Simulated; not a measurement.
# Na₂S: electron bands, by element

Na₂S in the cubic space group Fm3̄m, with a = 6.547 Å. Calculated with the PBE functional (a plane-wave cutoff of 1440 eV and 8 × 8 × 8 k-points). The size of the dots shows how much of each state lies on each element, as shares of the weight projected on atoms.

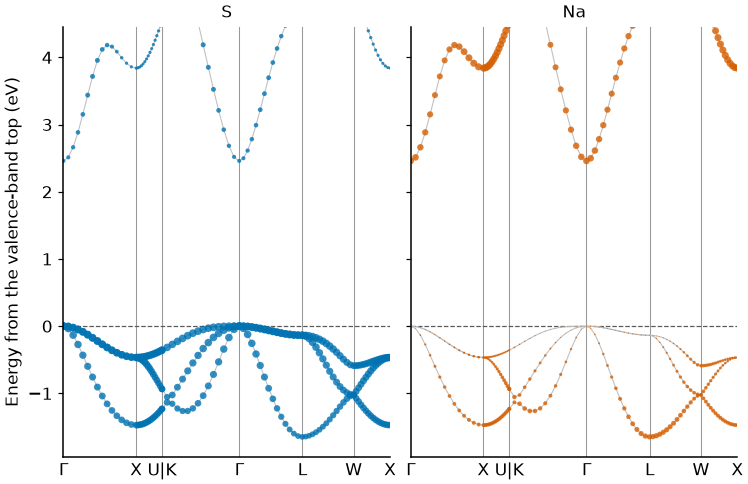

At the valence-band top, at Γ, nearly all of the weight lies on S. At the conduction-band bottom, at Γ, 73 % of the weight lies on Na and 27 % on S. Both band edges lie at Γ on this path. The smallest gap on the path, 2.46 eV, is a vertical one to within 0.01 eV. Gaps from PBE tend to fall short of measured ones, often by a third or more.

Cost of the run (SCF, bands and DOS, PBE, Na2S, 3 atoms, k-mesh 8×8×8, cutoff 1440 eV, dense mesh 12×12×12): 25 s of wall time on 2 threads of Arm Neoverse V2, shared host.
